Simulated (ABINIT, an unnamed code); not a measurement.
# Excitons of KI (Fm-3m): kernels and approximations, part 3 of 3

Aim: the absorption spectrum of KI (Fm-3m) with electron-hole interaction, and what each part of the kernel does.

ABINIT 10.8.3.22 (patched build) and the unnamed code; PBE and many-body steps on it, plane waves. Known limits of the many-body steps: not at the basis limit; no spin-orbit coupling; coarse k mesh; bindings not settled in the k mesh.

So far. Step 13 (Empty states on the mesh, 4×4×4 mesh, 22 bands): On this mesh the gap is 4.094 eV.

### 14. Denser, shifted k mesh (4×4×4)

This step: Bethe-Salpeter equation on PBE with a scissors shift, plane waves, norm-conserving pseudopotentials.

The input, run.abi:

```
acell 3*1.0 Angstrom
rprim 
  0.000000000000 3.532775000000 3.532775000000
  3.532775000000 0.000000000000 3.532775000000
  3.532775000000 3.532775000000 -0.000000000000
ntypat 2
znucl 19 53
natom 2
typat 1 2
xred 
  0.000000000000 0.000000000000 0.000000000000
  0.500000000000 0.500000000000 0.500000000000
pp_dirpath "pseudos"
pseudos "K.upf, I.upf"
ecut 33
ngkpt 4 4 4
nshiftk 1
shiftk 0.11 0.21 0.31
kptopt 3
chksymbreak 0
istwfk *1
occopt 1
irdwfk 1
optdriver 99
bs_calctype 1
mbpt_sciss 1.626 eV
bs_loband 6
nband 14
bs_exchange_term 1
bs_coulomb_term 21
bs_coupling 0
bs_algorithm 2
bs_freq_mesh 0 12 0.1 eV
zcut 0.15 eV
ecuteps 3
ecutwfn 16.5
inclvkb 2
mdf_epsinf 2.87
irdden 1
bs_haydock_niter 300
bs_haydock_tol -0.02 0
indata_prefix "in"
outdata_prefix "out"
tmpdata_prefix "tmp"
```

Launch:

```sh
abinit run.abi > log
```

Numbers of over 12 decimals in the logs are rounded to 6 here.

Output:

```text
.Version 10.8.3.22 of ABINIT. v10.8.2 released Aug 2026.

 Symmetries : space group Fm -3 m (#225); Bravais cF (face-center cubic)
[... echo of the input left out ...]
== DATASET  1 ==================================================================
-   mpi_nproc: 1, omp_nthreads: -1 (-1 if OMP is not activated)

--- !DatasetInfo
iteration_state: {dtset: 1, }
dimensions: {natom: 2, nkpt: 64, mband: 14, nsppol: 1, nspinor: 1, nspden: 1, mpw: 1919, }
cutoff_energies: {ecut:  16.5, pawecutdg:  -1.0, }
[...]
0.1000   2.7980   0.0013   2.4464   0.0006   2.7092   0.0011
   0.2000   2.7993   0.0025   2.4471   0.0013   2.7103   0.0023
[...]
0.8000   2.8251   0.0105   2.4599   0.0052   2.7333   0.0093
   0.9000   2.8326   0.0120   2.4636   0.0059   2.7399   0.0106

== END DATASET(S) ==============================================================
================================================================================

 -outvars: echo values of variables after computation  --------
           etotal      0.0000000000E+00
            nband          14
             nkpt          64
          spgroup         225
 [... the other variables as echoed above ...]

 Calculation completed.
```

Hardware: 1 MPI rank of Arm Neoverse V2, shared host.

Numbers from this step:

| Quantity | Value |
| --- | --- |
| direct gap of the transition levels | 5.720 eV |
| transitions in the window | 1152 |
| Coulomb term of one mesh cell | 0.7993 eV |

The ε₂ has structure finer than the step of the table below, so its rows give means over 0.5 eV, whole bins alone (the curve runs from 0 to 11.9 eV). Peaks (eV: height): BSE 4.90: 2.89, 5.70: 5.49, 6.10: 5.18, 6.60: 3.75, 8.50: 5.36, 9.40: 4.10; no electron-hole interaction 7.60: 5.56, 9.30: 5.91; Kohn-Sham, no shift 5.90: 5.68, 7.70: 5.91.

Mean over the three Cartesian directions of q; broadening 0.15 eV; transition window only. Limits: finite bands, cutoff and mesh; no spin-orbit coupling; exciton not shown settled in the k mesh. ε₂ against photon energy; means over each step:

```csv
photon energy (eV),BSE,no electron-hole interaction,"Kohn-Sham, no shift"
0.5,0.00573,0.00321,0.00647
1.0,0.0119,0.00658,0.0135
1.5,0.0192,0.0103,0.0218
2.0,0.0284,0.0146,0.0325
2.5,0.0412,0.0197,0.0480
3.0,0.0609,0.0264,0.0739
3.5,0.0960,0.0353,0.140
4.0,0.179,0.0484,0.537
4.5,0.650,0.0700,0.521
5.0,1.98,0.118,1.63
5.5,3.28,0.412,3.50
6.0,4.63,0.538,5.20
6.5,3.37,1.22,4.08
7.0,2.35,3.08,4.00
7.5,2.33,4.92,5.22
8.0,3.42,4.38,4.36
8.5,4.84,3.92,3.64
9.0,3.35,4.84,2.57
9.5,3.48,4.93,1.42
10.0,2.12,3.68,0.611
10.5,1.09,2.89,0.199
11.0,0.445,1.68,0.0984
11.5,0.143,0.769,0.0654
```

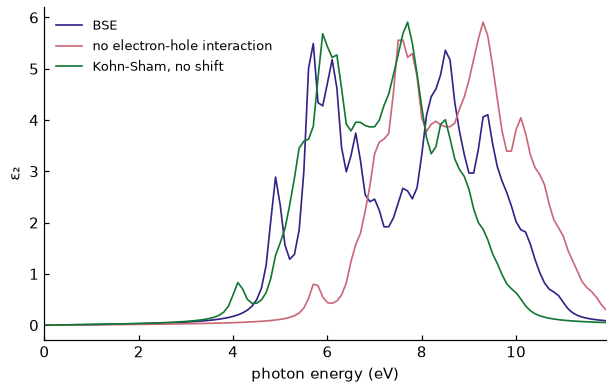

ε₂ against photon energy.

### 15. Two recursion steps

run.abi, as its differences from that of step 14:

```diff
@@ -15,6 +15,6 @@
 ecut 33
-ngkpt 4 4 4
+ngkpt 2 2 2
 nshiftk 1
-shiftk 0.11 0.21 0.31
-kptopt 3
+shiftk 0 0 0
+kptopt 1
 chksymbreak 0
@@ -27,16 +27,14 @@
 bs_loband 6
-nband 14
+nband 10
 bs_exchange_term 1
-bs_coulomb_term 21
+bs_coulomb_term 11
 bs_coupling 0
 bs_algorithm 2
-bs_freq_mesh 0 12 0.1 eV
+bs_freq_mesh 0 9 0.05 eV
 zcut 0.15 eV
-ecuteps 3
+ecuteps 3.6
 ecutwfn 16.5
 inclvkb 2
-mdf_epsinf 2.87
-irdden 1
-bs_haydock_niter 300
-bs_haydock_tol -0.02 0
+irdscr 1
+bs_haydock_niter 2
 indata_prefix "in"
```

Launch:

```sh
abinit run.abi > log
```

Output:

```text
.Version 10.8.3.22 of ABINIT. v10.8.2 released Aug 2026.

 Symmetries : space group Fm -3 m (#225); Bravais cF (face-center cubic)
[... echo of the input left out ...]
== DATASET  1 ==================================================================
-   mpi_nproc: 1, omp_nthreads: -1 (-1 if OMP is not activated)

--- !DatasetInfo
iteration_state: {dtset: 1, }
dimensions: {natom: 2, nkpt: 3, mband: 10, nsppol: 1, nspinor: 1, nspden: 1, mpw: 1924, }
cutoff_energies: {ecut:  16.5, pawecutdg:  -1.0, }
electrons: {nelect:   1.60000000E+01, charge:   0.00000000E+00, occopt:   1.00000000E+00, tsmear:   1.00000000E-02, }

 Exciton: Calculation of dielectric properties by solving the Bethe-Salpeter equation
 in frequency domain and reciprocal space on a transitions basis set.
 Based on a program developed by L. Reining, V. Olevano, F. Sottile,
 S. Albrecht, and G. Onida. Incorporated in ABINIT by M. Giantomassi.

.Using double precision arithmetic ; gwpc =  8

[... cell and pseudopotentials left out ...]
--------------------------------------------------------------------------------

 ==== K-mesh for the wavefunctions ====
 Number of points in the irreducible wedge :     3
[... list of points left out ...]
 Together with 48 symmetry operations and time-reversal symmetry
 yields     8 points in the full Brillouin Zone.

 ==== Q-mesh for the screening function ====
 Number of points in the irreducible wedge :     3
[... list of points left out ...]
 Together with 48 symmetry operations and time-reversal symmetry
 yields     8 points in the full Brillouin Zone.

 vcoul_init : cutoff-mode = AUXILIARY_FUNCTION
 q-points for optical limit:   1
     1)      0.000010    0.000020    0.000030
 setmesh: FFT mesh size selected  =    25x   25x   25
[...]
q = (  1.226886  0.000000  0.000000) [r.l.u.]
 q = (  0.000000  1.226886  0.000000) [r.l.u.]
 q = (  0.000000  0.000000  1.226886) [r.l.u.]
 q = (  0.000000  1.062515  1.062515) [r.l.u.]
 q = (  1.062515  0.000000  1.062515) [r.l.u.]
 q = (  1.062515  1.062515  0.000000) [r.l.u.]
 Number of electrons calculated from density =   15.9979; Expected =   16.0000
 average of density, n =  0.026884
 r_s =    2.0708
 omega_plasma =   15.8161 [eV]

. Writing resonant excitonic Hamiltonian on file out_BSR; file size=   0.00 [Gb].
 Writing KS-RPA macroscopic dielectric function without local fields to file: out_RPA_NLF_MDF
 Writing GW-RPA macroscopic dielectric function without local fields to file: out_GW_NLF_MDF
 WARNING: Haydock algorithm did not converge within   2.00E-02 after 2 iterations.
 WARNING: Haydock algorithm did not converge within   2.00E-02 after 2 iterations.
 WARNING: Haydock algorithm did not converge within   2.00E-02 after 2 iterations.
 WARNING: Haydock algorithm did not converge within   2.00E-02 after 2 iterations.
 WARNING: Haydock algorithm did not converge within   2.00E-02 after 2 iterations.
 WARNING: Haydock algorithm did not converge within   2.00E-02 after 2 iterations.
 Writing EXC Macroscopic dielectric function to file: out_EXC_MDF

 Macroscopic dielectric function:
 omega [eV] <KS_RPA_nlf>  <GW_RPA_nlf>  <BSE>
   0.0000   2.7467   0.0000   2.3321   0.0000   3.0528   0.0000
   0.0500   2.7469   0.0010   2.3321   0.0004   3.0531   0.0020
   0.1000   2.7474   0.0020   2.3323   0.0009   3.0541   0.0040
[...]
0.4000   2.7576   0.0083   2.3367   0.0035   3.0742   0.0164
   0.4500   2.7605   0.0093   2.3379   0.0039   3.0800   0.0185

== END DATASET(S) ==============================================================
================================================================================

 -outvars: echo values of variables after computation  --------
           etotal      0.0000000000E+00
            nband          10
             nkpt           3
          spgroup         225
 [... the other variables as echoed above ...]

 Calculation completed.
```

The run ended normally, though the input holds a fault or crude settings.

The fault put into this input: two recursion steps.

### 16. The runs together

```csv
run,mesh,transitions,broadening (eV),direct gap (eV),lowest state (eV),binding (eV),mesh cell's term (eV),tallest peak (eV),height
excitons,2×2×2,144,0.15,5.588,4.312,1.276,1.436,4.30,11.3
triplet (no exchange term),2×2×2,96,0.15,5.588,4.217,1.371,1.436,-,-
beyond Tamm-Dancoff,2×2×2,96,0.15,5.588,4.310,1.278,1.436,4.30,11.0
RPA with local fields (no direct term),2×2×2,144,0.15,5.588,-,-,-,-,-
model screening,2×2×2,144,0.15,5.588,-,-,1.599,9.20,11.0
"denser, shifted k mesh (4×4×4)",4×4×4,1152,0.15,5.720,-,-,0.799,5.70,5.49
"denser, shifted k mesh (4×4×4)",4×4×4,1152,0.15,5.720,-,-,0.799,5.70,5.49
```

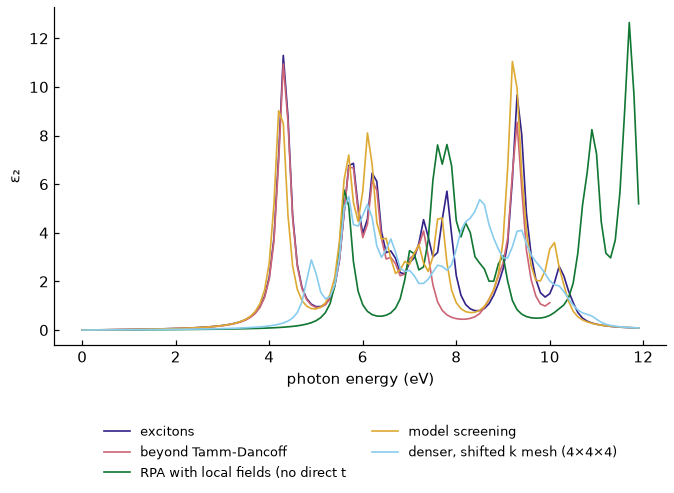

The spectra of the runs.

### 17. Results

| Property | Result |
| --- | --- |
| excitons | lowest state 4.312 eV (not settled in the k mesh) |
| triplet (no exchange term) | lowest state 4.217 eV (not settled in the k mesh) |
| beyond Tamm-Dancoff | lowest state 4.310 eV (not settled in the k mesh) |
| RPA with local fields (no direct term) | - |
| model screening | tallest peak 9.2 eV |
| denser, shifted k mesh (4×4×4) | tallest peak 5.7 eV |
| denser, shifted k mesh (4×4×4) | tallest peak 5.7 eV |

What this shows: On the 2×2×2 mesh the lowest exciton lies at 4.312 eV, 1.276 eV below the direct gap; one cell of the mesh carries a screened Coulomb term of 1.44 eV, so this binding is not shown settled. Triplet (no exchange term), against «excitons (2×2×2)»: the lowest state moves by −0.095 eV (keys changed: nband, bs_exchange_term and bs_freq_mesh). Triplets are dark. Beyond Tamm-Dancoff, against «excitons (2×2×2)»: the lowest state stays within 0.01 eV (keys changed: nband, bs_coupling and bs_freq_mesh). RPA with local fields (no direct term), against «excitons (2×2×2)»: the curve's highest value lies at the end of the range, so no peak is compared. Model screening, against «excitons (2×2×2)»: the tallest peak goes from 4.30 eV to 9.20 eV (keys changed: bs_coulomb_term, bs_algorithm, irdscr, mdf_epsinf, irdden, bs_haydock_niter and bs_haydock_tol). Denser, shifted k mesh (4×4×4), against «model screening (2×2×2)»: the tallest peak goes from 9.20 eV to 5.70 eV (keys changed: ngkpt, shiftk, kptopt and ecuteps). Denser, shifted k mesh (4×4×4), against «denser, shifted k mesh (4×4×4)»: the tallest peak stays. For «beyond Tamm-Dancoff» the program prints the energy to 0.01 eV alone, so further digits and smaller shifts mean nothing. A rigid shift treats all transitions alike. In the G0W0 table the openings from the upper filled bands to the empty bands at the same k run from +1.63 to +2.20 eV (median +2.20), where the shift is +1.63 eV, so peaks stand off by such differences. Lines within a few meV of each other can be one level split by numerical noise, or distinct levels. Screening is static and electronic alone, and only transitions inside the band window count. The 2×2×2 mesh is coarse for this cell, which bears on the long-range parts of exchange and screening. The many-body steps are scalar-relativistic: spin-orbit coupling is not in them.

[Paths, hosts, dates, memory and timing lines, banners, echoed tables and standing remarks are left out of the program output.]

[Logs are printed without paths, hosts, clocks, repeated set-up lines and the standing remarks that a program may print on its own settings, such as how far it seeks lower states.]

[Runs of the session that timed out or met a known fault of the program may be left out.]

[Hosts, paths, dates, database ids (printed as entryN), source tags and the programs' standing remarks are cut or masked in the printed files.]

[G0W0 gaps are taken among the corrected bands and points alone; a level outside them can change the order at an edge.]

[Where the unnamed code stands beside ABINIT at settings called matched, ABINIT's density can come from a denser mesh and the files from another edition; pairs whose starting gaps differed by over 0.03 eV were left out, so agreement reads better than it is.]
